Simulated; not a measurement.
# BeH2 (Ibam): Be_H (site 1), q = 0, part 2 of 2

How does the lattice of BeH2 (Ibam) respond to Be_H (site 1) at charge 0, and which states lie at the filling edge? The model is a cell of 72 host atoms with 1 H taken out and 1 Be put in.

Plane-wave PAW DFT, PBEsol; relaxation and single points of a defect supercell.

So far: The structure; Geometry, PBEsol.

## 2. Geometry, PBEsol (continued)

Level of this step: plane-wave PAW DFT, PBEsol; relaxation of all atoms of a defect supercell.

Step by step (22 of 30):

```
step  energy less that of the first step (eV)  largest force component (eV/Å)
   1                                   0.0000                         11.7426
   2                                  -3.6801                          6.1739
   4                                  -5.6851                          1.3784
   5                                  -6.0379                          0.8248
   7                                  -6.2741                          0.1672
   8                                  -6.2932                          0.0608
   9                                  -6.3010                          0.0619
  11                                  -6.3084                          0.0327
  12                                  -6.3117                          0.0370
  13                                  -6.3137                          0.0324
  15                                  -6.3180                          0.0205
  16                                  -6.3202                          0.0299
  18                                  -6.3236                          0.0226
  19                                  -6.3277                          0.0392
  20                                  -6.3310                          0.0647
  22                                  -6.3567                          0.2009
  23                                  -6.3823                          0.2368
  24                                  -6.4431                          0.1933
  26                                  -6.5012                          0.1927
  27                                  -6.5223                          0.1361
  29                                  -6.5357                          0.0319
  30                                  -6.5368                          0.0130
```

Relaxation steps 10, 17, 28 were tried and not accepted.

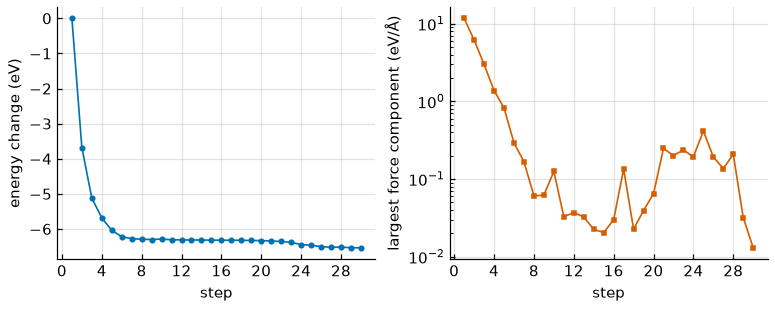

Energy and largest force along the relaxation.

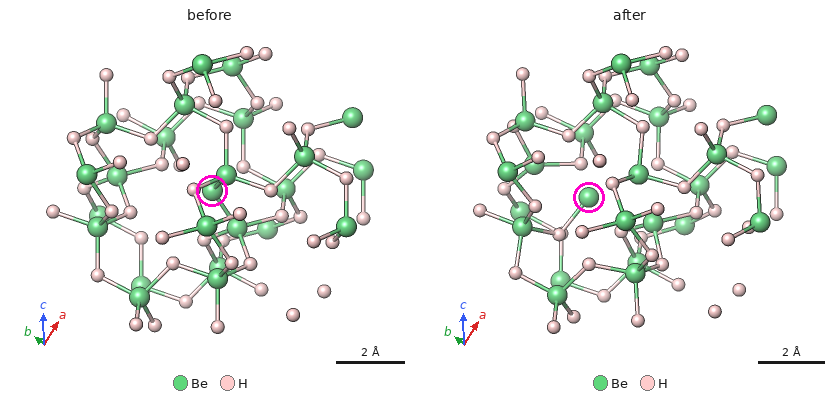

Before and after: the atoms that start within 5 Å of the centre. Be64, which moves most, is ringed if it is among them. Bonds to atoms that aren't drawn are left out.

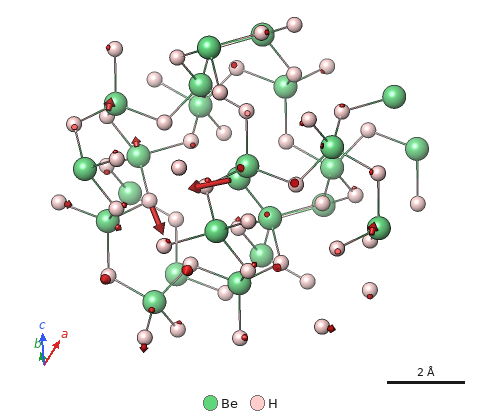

Displacements in the relaxation from the typed sites near the centre, scaled, the mean shift taken out; the longest in the cell stands for 1.35 Å. Bonds to atoms that aren't drawn are left out.

The atoms that moved most (Å, from the sites as typed, ahead of the random displacement, the mean shift of all atoms taken out):

```csv
atom,dx,dy,dz,length
Be64,1.095,-0.769,0.158,1.348
H58,-0.592,-0.587,0.010,0.834
H55,-0.100,-0.136,-0.391,0.426
H62,0.116,0.321,0.185,0.388
H41,-0.063,-0.049,-0.346,0.355
Be2,0.174,0.220,0.073,0.290
H60,0.100,-0.200,0.143,0.265
H70,-0.067,-0.244,0.017,0.254
```

The largest force component ends at 0.0130 eV/Å, within the tolerance of 0.02 eV/Å. The energy fell by 6.54 eV, counted from the randomly displaced start.

Neighbours of Be64 at the end:

```csv
atom,distance (Å)
H58,1.446
H71,1.694
H32,1.798
Be4,2.103
Be2,2.215
H46,2.299
Be12,2.313
Be21,2.369
```

## 3. Single point on the relaxed structure

Defect states can disperse in a cell of this size, so the energy is taken again at a 2×2×2 shifted mesh, on the relaxed structure. This run also reports how far each state near the gap is spread, and the spin density at the nuclei.

The sampling is now a 2×2×2 shifted mesh.

Contents of q0_M1.point/input.yaml:

```yaml
crystal:
  checkpoint: "../q0_M1.relax.run"
  host: checkpoint
basis:
  ecutwfc: 420
  xc_grid: 2
hamiltonian:
  xc: pbesol
kpoints:
  mp_grid: { grid: [2, 2, 2], shift: [0.5, 0.5, 0.5] }
magnetization:
  spin_polarized: true
  initial_magnetization: 1
  spin_locking: { lock_magnetization: hard }
scf:
  occupations: { method: fermi_dirac, width: 0.01 }
  max_iter: 80
output:
  forces: true
  eigenvalues: true
  charged_corrections:
    epsilon: [3.63, 3.74, 3.59]
    static_epsilon: [4.37, 5.16, 5.26]
    defect_position: [0.751455, 0.40254, 0.338096]
  eigenstates: { localisation: true }
  populations: true
  efg: {}
checkpoint:
  read: "../q0_M1.relax.run"
  write: "../q0_M1.point.run"
  compress: false
  write_wavefunctions: false
  write_every: 100000
```

Run with:

```bash
> dft run input.yaml --threads 4 --pin off --max-ram 7536MiB --backend cpu --events-out ev --progress --plain --runs-dir out
```

Numbers of over 12 decimals in the logs are rounded to 6 here.

The log of the run:

```text
[...]
crystal.checkpoint: the structure is that of <dir>, a `relax` run, at its step 30: its result, under pbesol at a charge of 0 e; 72 atoms read, 0 with a starting moment; crystal.structure_sha256 for this input is
[...]
Crystal: 72 atoms, lattice volume = 527.207 Å³
Basis set: ecut = 420 eV, 10305 PW (Γ), exchange–correlation on 160×120×144 points (8 copies of the dense FFT grid, shifted against one another)
Bands: 121, of which v1, the nominal top of the filled ones, is band 49 counted from 1 (48 counted from 0)
Symmetry: 1 space group operations
[...]
k-points: 4 of 8 (time reversal used)
[...]
Stability of the state it starts from, as read at its close in the collinear treatment: not read negative (Ritz values of 1 − χ₀K, real part plus size of imaginary part, from 1.0 to 1.2, by its mixing steps under no symmetry); [...]
Starting moments: Σ|m| = 1 μB on 72 of 72 sites; this step starts from the density that it was given
[...]
iter 1 solved again at ethr=3.99e-6 eV; its pass at ethr=3.10e-3 eV (dr2=3.87e-3 eV) is discarded
[...]
SCF iter   7: F=-2993.453143 eV  HF=-2993.453143 eV  |F-HF|=1.64e-11  |Δ(HF+E_count)|=   2.64e-9  Δρ=7.47e-8 (↑6.34e-8 ↓7.47e-8)  dr2=1.08e-10  dr2_m=1.02e-11  M=1.000 μB ∫|m|=1.085 μB  ethr=2.65e-12  ⟨swp⟩=2.5  Hψ=1392  notcnv=0
SCF 1 converged in 7 iterations: F = -2993.453143 eV  dr2 = 1.08e-10
[...]
SCF converged after 7 iterations
[...]
Magnetization: 1.0000 μB (49.0000 up, 48.0000 down)
Absolute magnetization: 1.0861 μB (∫|ρ↑−ρ↓|, with the PAW one-centre terms)
[...]
Per-site moments (μB) at R_I (Å): [(0.000368816, 0.589076), (0.038929, 0.578920), (0.00154294, 0.591189), [... 69 left out ...]
Free energy (F): -2993.453143 eV
[...]
Internal energy: -2993.453143 eV  (E = F + TS)
E sigma→0 (E₀):  -2993.453143 eV
Fermi energy:    2.756249 (↑ 3.203127, ↓ 1.786929) eV
[...]
--- Forces (eV/Å), atoms counted from 1 ---
  atom   1  Be    -0.00234905    -0.00727506    -0.00635042
  atom   2  Be    -0.04029544     0.02745297     0.04715621
  [... 1 atom left out ...]
  atom   4  Be    -0.02893210     0.04253398     0.03719707
  [... 7 atoms left out ...]
  atom  12  Be    -0.00152759     0.02901999     0.01710984
  [... 19 atoms left out ...]
  atom  32  H      0.04048872     0.02797284    -0.02912349
  [... 6 atoms left out ...]
  atom  39  H      0.02416485     0.00030652    -0.00885467
  [... 6 atoms left out ...]
  atom  46  H     -0.00975498     0.05104628    -0.01325205
  [... 1 atom left out ...]
  atom  48  H      0.01055405     0.03541697    -0.01568463
  [... 3 atoms left out ...]
  atom  52  H      0.00938616    -0.00026061    -0.00664235
  [... 11 atoms left out ...]
  atom  64  Be     0.05146430    -0.01867403    -0.02100987
  [... 4 atoms left out ...]
  atom  69  H      0.01022370    -0.01825311    -0.00612316
  [... 1 atom left out ...]
  atom  71  H      0.01234988     0.00079653     0.01093343
  [... 1 atom left out ...]
  max |Σ_I F_I| component: 1.86e-6 eV/Å
--- PAW observables at the nuclei: V_zz in 10²¹ V/m², potentials from the cell's mean, atoms counted from 1 ---
  [... 6 lines on atoms farther from the defect left out ...]
  atom   4  Be V_zz =    -0.448110   η = 0.7604   by run symmetry: allowed
            electrostatic potential = -236.675214 V   contact ρ = 235.866527 e/Å³   contact ρ_s (e/Å³): all electrons -0.011070, valence -0.009785
  [... 14 lines on atoms farther from the defect left out ...]
  atom  12  Be V_zz =    -0.349479   η = 0.3386   by run symmetry: allowed
[...]
atom  32  H  V_zz =    +0.835019   η = 0.9825   by run symmetry: allowed
[...]
atom  39  H  V_zz =    +1.191804   η = 0.5475   by run symmetry: allowed
[...]
atom  46  H  V_zz =    +1.171492   η = 0.4700   by run symmetry: allowed
[...]
atom  48  H  V_zz =    +1.101599   η = 0.4614   by run symmetry: allowed
[...]
atom  52  H  V_zz =    +1.149098   η = 0.5481   by run symmetry: allowed
[...]
atom  64  Be V_zz =    +0.920592   η = 0.8228   by run symmetry: allowed
[...]
atom  69  H  V_zz =    +1.219469   η = 0.4987   by run symmetry: allowed
[...]
atom  71  H  V_zz =    -0.779160   η = 0.4265   by run symmetry: allowed
[...]
--- Band table (eV; the first three rows and the last of 8) ---
[...]
[... further k-points left out ...]
--- Löwdin populations: 72 sites ---
  site symbol       q [e]    m [muB]
     0     Be      0.5819     0.0000
     1     Be      0.6858     0.0666
  [... 1 atom left out ...]
     3     Be      0.7967     0.0029
  [... 7 atoms left out ...]
    11     Be      0.8190    -0.0011
  [... 19 atoms left out ...]
    31      H      1.6203    -0.0006
  [... 6 atoms left out ...]
    38      H      1.6031     0.0006
  [... 6 atoms left out ...]
    45      H      1.5933     0.0039
  [... 1 atom left out ...]
    47      H      1.5986    -0.0001
  [... 3 atoms left out ...]
    51      H      1.5926    -0.0003
  [... 11 atoms left out ...]
    63     Be      0.9717     0.0883
  [... 4 atoms left out ...]
    68      H      1.5888     0.0007
  [... 1 atom left out ...]
    70      H      1.5716    -0.0061
  [... 1 atom left out ...]
  spilling = 0.072112 (of n_electrons = 97.000000)
```

The job ended after 31 s (4 threads of Arm Neoverse V2, shared host; peak memory 1.8 GiB).

Under PBEsol at a 2×2×2 shifted mesh the largest force component on this structure is 0.09 eV/Å.

States next to the filling edge at the first k-point, on the run's own zero (eigenstates.tsv). The participation number counts the atoms that a state is spread over, of 72; bands count from 0.

| spin | band | energy (eV) | occupation | participation | largest share on | share |
| --- | --- | --- | --- | --- | --- | --- |
| down | 42 | -1.427 | 1.00 | 40.6 | H57 | 0.06 |
| down | 43 | -1.366 | 1.00 | 40.9 | H55 | 0.07 |
| down | 44 | -1.259 | 1.00 | 36.6 | H48 | 0.08 |
| down | 45 | -1.097 | 1.00 | 47.1 | H53 | 0.05 |
| down | 46 | -0.999 | 1.00 | 34.5 | H41 | 0.08 |
| down | 47 | 0.478 | 1.00 | 8.2 | Be12 | 0.20 |
| down | 48 | 3.068 | 0.00 | 15.2 | Be2 | 0.17 |
| down | 49 | 4.105 | 0.00 | 22.1 | Be64 | 0.16 |
| down | 50 | 4.603 | 0.00 | 53.5 | Be64 | 0.04 |
| down | 51 | 4.809 | 0.00 | 63.5 | Be12 | 0.03 |
| down | 52 | 4.990 | 0.00 | 59.5 | Be4 | 0.03 |
| up | 43 | -1.389 | 1.00 | 41.7 | H55 | 0.06 |
| up | 44 | -1.284 | 1.00 | 37.5 | H48 | 0.08 |
| up | 45 | -1.123 | 1.00 | 45.8 | H53 | 0.05 |
| up | 46 | -1.029 | 1.00 | 39.0 | H41 | 0.06 |
| up | 47 | 0.440 | 1.00 | 8.2 | Be64 | 0.20 |
| up | 48 | 2.345 | 1.00 | 12.9 | Be2 | 0.19 |
| up | 49 | 3.965 | 0.00 | 20.5 | Be64 | 0.17 |
| up | 50 | 4.505 | 0.00 | 47.3 | Be64 | 0.06 |
| up | 51 | 4.760 | 0.00 | 63.1 | H56 | 0.03 |
| up | 52 | 4.941 | 0.00 | 58.3 | Be4 | 0.03 |
| up | 53 | 5.029 | 0.00 | 58.2 | Be4 | 0.03 |

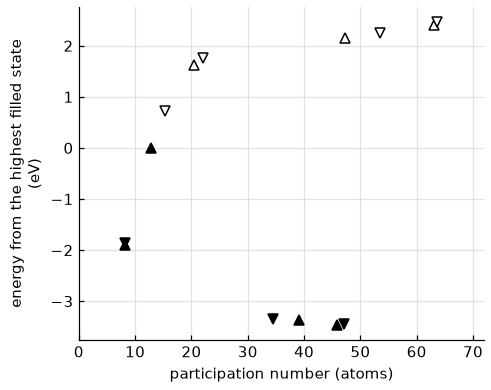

States next to the filling edge at the first k-point: energy against spread. Filled marks are occupied, open marks empty; triangles up and down are the spins.

Under PBEsol at the first k-point of a 2×2×2 shifted mesh, the highest filled state is spin up, spread over 13 of 72 atoms, and the lowest empty one, 0.72 eV above it, is spin down, spread over 15 of 72 atoms.

Löwdin populations of the atoms near the centre, and their excess over far atoms of the same element, which can also hold differences between inequivalent host sites (the log counts sites from 0):

| atom | distance from the centre (Å) | electrons | excess |
| --- | --- | --- | --- |
| Be12 | 1.23 | 0.819 | 0.241 |
| Be64 | 1.35 | 0.972 | 0.394 |
| Be4 | 1.38 | 0.797 | 0.219 |
| H32 | 2.06 | 1.620 | 0.036 |
| H48 | 2.18 | 1.599 | 0.015 |
| H52 | 2.23 | 1.593 | 0.009 |
| H39 | 2.36 | 1.603 | 0.019 |
| H69 | 2.38 | 1.589 | 0.005 |

The largest moments in the atoms' spheres: H58 0.04, Be2 0.04, Be64 0.03, Be15 0.02, H41 0.01, H46 0.01 μB.

Contact couplings A = (2/3) μ0 ge μB gN μN ρs / (2S h), for each element's most abundant magnetic isotope:

```csv
atom,isotope,distance from the centre (Å),contact spin density (e/Å³),A (MHz)
H58,1H,2.62,0.199,131.8
H41,1H,4.39,0.0567,37.6
H71,1H,2.44,-0.0496,-32.9
Be64,9Be,1.35,0.232,-21.6
H62,1H,3.89,0.0250,16.6
H55,1H,2.94,0.0224,14.9
H70,1H,5.17,0.0220,14.6
H46,1H,2.53,0.0203,13.4
Be2,9Be,3.36,0.144,-13.4
H53,1H,4.60,0.0195,12.9
```

## 4. What came out

```yaml
charge: 0
total_moment: 1.00 μB, locked in the input
energy_gained_in_the_first_finished_relaxation_of_this_state_as_set_up: 6.54 eV, from the randomly displaced start
largest_displacement_from_the_ideal_sites: 1.35 Å
neighbours_of_be64: H 1.45, H 1.69, H 1.80, Be 2.10, Be 2.22, H 2.30, Be 2.31 Å
move_of_be64_off_its_site: 1.35 Å
highest_filled_state_at_the_first_k_point: spin up, spread over 13 of 72 atoms
lowest_empty_state_at_the_first_k_point: 0.72 eV above it, spin down, spread over 15 of 72 atoms
largest_contact_hyperfine_coupling: 132 MHz (1H, H58)
```

At charge 0 the cell relaxes by 6.54 eV from its start (a figure that depends in part on that start) in its first finished relaxation; after the last one (PBEsol) atoms stand up to 1.35 Å from the ideal sites; at the first k-point the highest filled state is spread over 13 of 72 atoms and the lowest empty one lies 0.72 eV above it. The energy fell by 6.537 eV from the randomly displaced start; against the sites as typed, Be64 ends farthest off, by 1.35 Å, once the mean shift is taken out. Be64 ends 1.35 Å from where it was put, so the defect's name tells the start alone. Limits: the images are only 8.0 Å apart; PBEsol makes the gap too small and tends to spread out bound carriers.

[Logs are printed without paths, hosts, clocks, repeated set-up lines and the standing remarks that a program may print on its own settings, such as how far it seeks lower states.]

[Hosts, paths, dates, database ids (printed as entryN), source tags and the programs' standing remarks are cut or masked in the printed files.]

[A defect's name tells the site on which it was built; relaxed atoms can leave that site.]

[For some hosts the program warned that the k-mesh of the response run may be too coarse for force constants and the static dielectric constant; such warnings are not shown here.]
